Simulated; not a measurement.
# Paramagnetic NMR shifts of Na₃MnF₆ against temperature

Na₃MnF₆ in the monoclinic space group P2₁/c. Its Mn ions each carry a spin of 2, and some of their spin density reaches the other nuclei. That density was computed with PBEsol (U = 3.9 eV on Mn), relaxed atoms and all moments parallel, and scaled down to the polarisation that a field gives above the ordering temperature, as S(S + 1)/(T − θ), with θ set to zero, which leaves the size of the shifts rough.

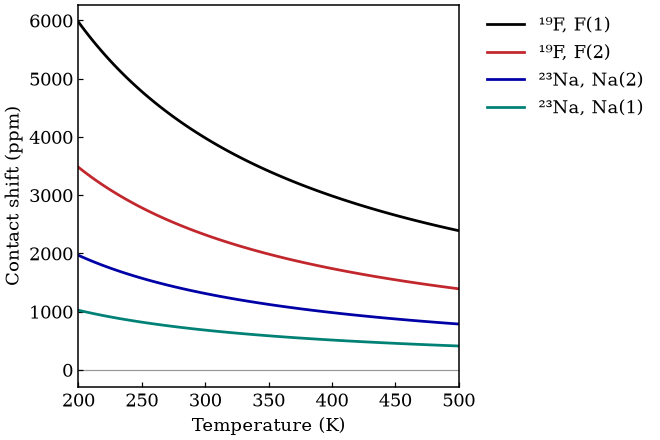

Of the nuclei drawn, F(1) shifts most, from 5430 ppm at 220 K to 2490 ppm at 480 K. Nearest Mn atoms: one at 1.89 Å from F(1); one at 1.86 Å from F(2). That doubling the temperature halves each shift follows from θ = 0 (Curie's law). A line that moves so with temperature is how one tells a paramagnetic shift from an ordinary chemical shift, which hardly moves. Orbital shifts and those from an anisotropic g aren't included.

Run time: 42 s on 4 threads of Arm Neoverse V1, shared host (SCF and fields at the nuclei, PBEsol+U, spin-polarised, Na3MnF6, 20 atoms, k-mesh 5×4×3, cutoff 420 eV).
